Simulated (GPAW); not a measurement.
# The Cu L₃ absorption edge of CuI beside the emission into the same level

CuI in the tetragonal space group P4/nmm, with a = 4.090 Å and c = 6.551 Å. Nearest to the absorbing atom are four I at 2.65 Å and four Cu at 2.89 Å. GPAW gave the spectrum, with LDA and dipole transitions into the empty bands. The core level stays filled, so the final states are those of the ground state. Each line is drawn as a Gaussian of 0.9 eV full width that widens to 3.5 eV at 25 eV.

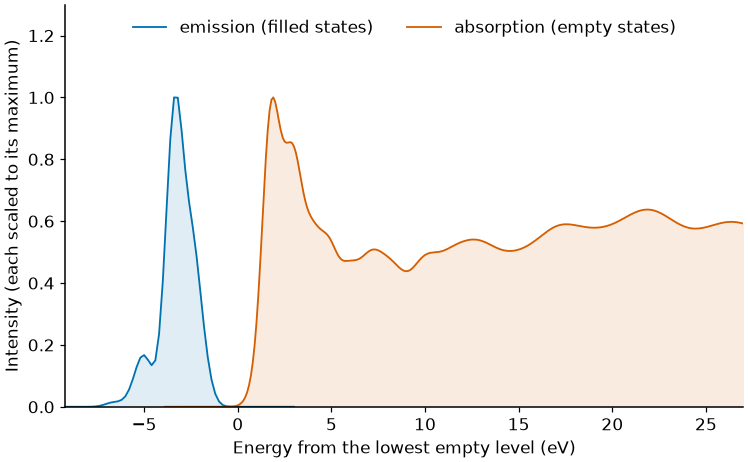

The emission is strongest 3.3 eV below the lowest empty level, the absorption 1.9 eV above it. Between them lies the band gap, 1.4 eV on the mesh used (too small, as usual with LDA). Both parts show the d and s character at the Cu atom: emission that of the filled bands, absorption that of the empty ones. Such bands belong to the neighbours as well. Only the L₃ part is shown: the L₂ edge isn't added. The missing core hole would change the absorption, in the first few eV most of all. CuI normally takes another structure (F4̄3m).

Unless a measurement is named, the values are calculated.

Measured cost of the runs behind these results (GPAW, LDA, CuI, 4 atoms, k-mesh 6×6×4, cutoff 500 eV), all on 4 MPI ranks of Arm Neoverse V1, shared host:

| run | spectrum's k-mesh | empty bands | wall time |
| --- | --- | --- | --- |
| SCF | – | – | 19 s |
| core-level spectrum | 6×6×4 | 68 | 58 s |
